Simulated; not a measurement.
# LaSi3Ir (I4mm): from the cell to its phonons, part 2 of 2

Task: relax LaSi3Ir (I4mm), then find its harmonic phonons.

DFT PBEsol, scalar-relativistic, plane waves, PAW; PAW set soft_1.

So far. Step 3 (Relaxing to small forces for the phonons): The largest force component left is 0.48 meV/Å and the pressure is 0.000 GPa, within the tolerances set. The cell now holds 17.76 Å³/atom. The relaxed cell has a = 4.254, c = 9.814 Å (conventional setting).

## Step 4: Linear response at the zone centre

The zone centre is the only wavevector solved here; it holds the modes that light can see, as far as symmetry allows. No field response is asked, since the mesh shows no gap.

input.yaml reads:

```yaml
crystal:
  lattice:
    - [-2.1271478183, 2.1271478183, 4.907053128]
    - [2.1271478183, -2.1271478183, 4.907053128]
    - [2.1271478183, 2.1271478183, -4.907053128]
  atoms:
    - { symbol: La, position: [-0.0013018727, -0.0013018727, 0.0] }
    - { symbol: Si, position: [0.7623446718, 0.2623446718, 0.5] }
    - { symbol: Si, position: [0.2623446718, 0.7623446718, 0.5] }
    - { symbol: Si, position: [0.4124628442, 0.4124628442, 0.0] }
    - { symbol: Ir, position: [0.6536496851, 0.6536496851, 0.0] }
kpoints:
  mp_grid: { grid: [16, 16, 16] }
hamiltonian:
  xc: pbesol
  pseudopotentials: { kind: paw, paw: { folder: soft_1 }, xc_functional: pbe }
scf:
  occupations: { method: methfessel_paxton, width: 0.2 }
output:
  eigenvalues: true
phonons:
  method: dfpt
```

Run with:

```
$ dft run input.yaml --threads 8 --pin off --max-ram 15360MiB --backend cpu --events-out ev --progress --plain --runs-dir out
```

Numbers of over 12 decimals in the logs are rounded to 6 here.

What it wrote:

```text
zone centre: on kpoints.mp_grid the ground state, and the responses unless they are solved on pairs of k-points, stand on 621 of the mesh's 4096 k-points, reduced under 4 symmetry operations, with k and −k counted as one. Each operation leaves every solved displacement unchanged or reverses it
[...]
Crystal: 5 atoms, lattice volume = 88.813 Å³
Basis set: ecut = 420 eV, 1713 PW (Γ), exchange–correlation on 80×80×80 points (8 copies of the dense FFT grid, shifted against one another)
Bands: 25, of which v1, the nominal top of the filled ones, is band 20 counted from 1 (19 counted from 0)
Symmetry: 8 space group operations
k-points: 621 of 4096 (irreducible under 4 space group operations, time reversal used)
[...]
SCF iter   1: F=—  HF=-19833.101861 eV  |F-HF|=—  |Δ(HF+E_count)|=         —  Δρ=8.58e-2  dr2=1.38e1  ethr=3.10e-3  ⟨swp⟩=5.9  Hψ=145663  notcnv=0
automatic band count: the SCF goes on with 30 bands, as 25 were too few: they end inside the smearing window of the response
[...]
SCF iter   2: F=—  HF=-19831.493814 eV  |F-HF|=—  |Δ(HF+E_count)|=    1.61e0  S|Δr|=    0.00e0  Δρ=3.77e-2  dr2=2.90e0  ethr=3.10e-3  ⟨swp⟩=2.5  Hψ=38144  notcnv=0  defer=533
[...]
SCF iter  11: F=-19830.972594 eV  HF=-19830.972594 eV  |F-HF|=7.28e-12  |Δ(HF+E_count)|=  7.28e-12  S|Δr|=    0.00e0  Δρ=3.28e-8  dr2=9.28e-13  ethr=1.00e-12  ⟨swp⟩=12.6  Hψ=101186  notcnv=0
SCF 1 converged in 11 iterations: F = -19830.972594 eV  dr2 = 9.28e-13
[...]
DFPT response loops at Γ: preconditioner auto → Kerker (q_TF=auto, 2.389 Å⁻¹) (partly filled bands, converged f_vac=0.000); β = 1.00, the filter's whole step (`scf.mixing.beta` (0.50) is not read by the response loops under this deck's `scf.mixing.preconditioner`; to damp them name `kerker` or `kerker_dos`, under which they read `scf.mixing.beta`, and type it under 1.00, their step now; both keys bind the ground state too); Broyden in place of MSR1
SCF converged after 11 iterations
[...]
Free energy (F): -19830.972594 eV
[...]
Internal energy: -19830.973365 eV  (E = F + TS)
E sigma→0 (E₀):  -19830.972787 eV
Entropy (-TS):   0.000771 eV (0.154 meV/atom)
Fermi energy:    13.612512 eV
[...]
--- Band table (eV; the first three rows and the last of 621) ---
  k-point 0: bands = [... 16 lower, 10.8013, 11.9211, 11.9211, 13.7039, 13.7039, 14.8219, 15.5454, 15.7821, ... 6 higher]
  k-point 1: bands = [... 16 lower, 10.7493, 11.9605, 12.0430, 13.2068, 13.6174, 14.9192, 15.5991, 15.8440, ... 6 higher]
  k-point 2: bands = [... 16 lower, 10.7483, 12.0857, 12.1092, 12.5655, 13.4532, 14.9941, 15.7137, 15.8659, ... 6 higher]
  k-point 620: bands = [... 16 lower, 11.0856, 11.3326, 13.2256, 14.2750, 14.2750, 15.0374, 15.0658, 15.5723, ... 6 higher]
--- Phonons (Γ-DFPT): 9 representative perturbations + reference, on 621 of 4096 k-points (Σ response iterations 29) ---
  k mesh reduced under 4 symmetry operations, with k and −k counted as one. Each operation leaves every solved displacement unchanged or reverses it
  ASR residual: 1.765e-5 → 0.000e0 eV/Å²; symmetrization residual: 8.460e-6 eV/Å²
  ASR residual per site (eV/Å²): 1.56e-5 1.64e-5 1.64e-5 1.76e-5 1.15e-5
  Γ frequencies (cm⁻¹): 0.00 0.00 0.00 116.26 116.26 133.62 167.63 167.63 279.34 279.34 294.20 306.29 380.61 380.61 386.03
  non-analytic LO–TO correction: not included (Born effective charges unavailable; polar crystals: no LO–TO splitting at Γ)
```

Run time: 3.5 min. Hardware: 8 threads of AMD EPYC 7B13 (Zen 3), shared host; peak memory 5.3 GiB; 25 min of CPU time.

The column dr2 measures how far the density is from self-consistency, as an energy; F and HF (Harris–Foulkes) agree once it is small.

This step gave:

```yaml
sum_rule_residual_before_enforcement: 1.76e-5 eV/Å²
point_group: 4mm
highest_optical_mode_at_the_zone_centre_no_lo_to_term: 386.0 cm⁻¹
lowest_optical_zone_centre_mode: 116.3 cm⁻¹
```

Patterns of degenerate modes are one choice out of their space. The modes at Γ (shares of kinetic energy by element, %):

```csv
mode,frequency (cm⁻¹),symmetry,La %,Si %,Ir %
1,0.0,acoustic,33,20,46
2,0.0,acoustic,33,20,46
3,0.0,acoustic,33,20,46
4,116.3,E,55,5,40
5,116.3,E,55,5,40
6,133.6,A1,63,4,33
7,167.6,E,8,88,4
8,167.6,E,8,88,4
9,279.3,E,4,96,0
10,279.3,E,4,96,0
11,294.2,B1,0,100,0
12,306.3,A1,3,77,20
13,380.6,E,0,91,9
14,380.6,E,0,91,9
15,386.0,A1,1,98,0
```

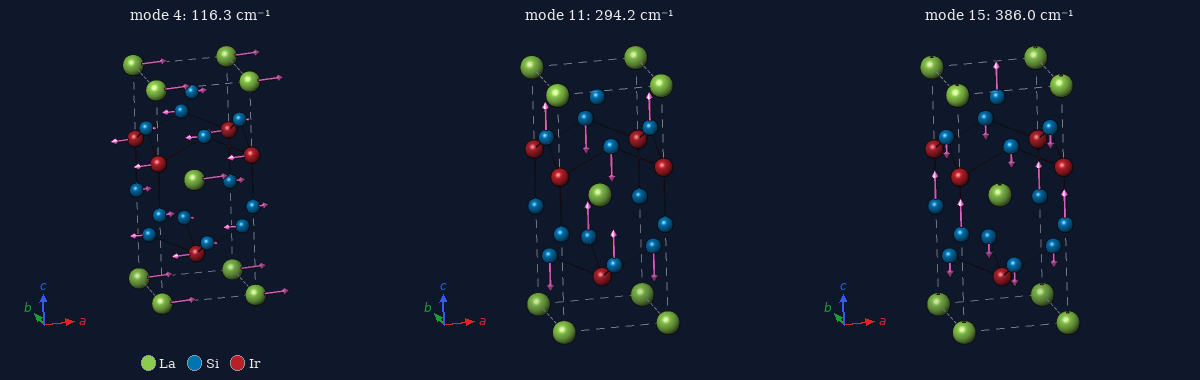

Displacement patterns of modes 4, 11 and 15 at Γ; arrows are exaggerated. Some periodic images of atoms are drawn too.

Before it was imposed, the acoustic sum rule was missed by 1.8e-5 eV/Å². Small misses are needed for a sound result but don't prove that mesh and cutoff are converged. The lowest optical mode is real, 116 cm⁻¹.

## Step 5: Summary of results

| Quantity | Value |
| --- | --- |
| space group after relaxation (within 0.01 Å) | I4mm |
| volume per atom | 17.8 Å³ |
| electronic character | no gap on this mesh |
| highest optical mode at the zone centre (no LO-TO term) | 386 cm⁻¹ |
| lowest optical zone-centre mode | 116 cm⁻¹ |
| imaginary modes at Γ (the only wavevector solved) | none |

What this shows: The structure is stable against zone-centre distortions, since no mode there is imaginary; runs at other wavevectors are not part of this account. The optical modes at Γ span 116 to 386 cm⁻¹. The dispersion is not part of this account. The highest mode in this list at Γ, 386.0 cm⁻¹, is mostly motion of Si (98 % of the kinetic energy). With no gap, or one that is small against the smearing, the frequencies hang on the k mesh and the smearing, most of all near Kohn anomalies. Spin-orbit coupling is left out, which can matter for the heavy elements here. The PAW files were made for PBE and serve the other functionals too. These are harmonic frequencies at zero temperature: anharmonic shifts, linewidths and thermal expansion are left out.

[Logs are printed without paths, hosts, clocks, repeated set-up lines and the standing remarks that a program may print on its own settings, such as how far it seeks lower states.]

[Hosts, paths, dates, database ids (printed as entryN), source tags and the programs' standing remarks are cut or masked in the printed files.]
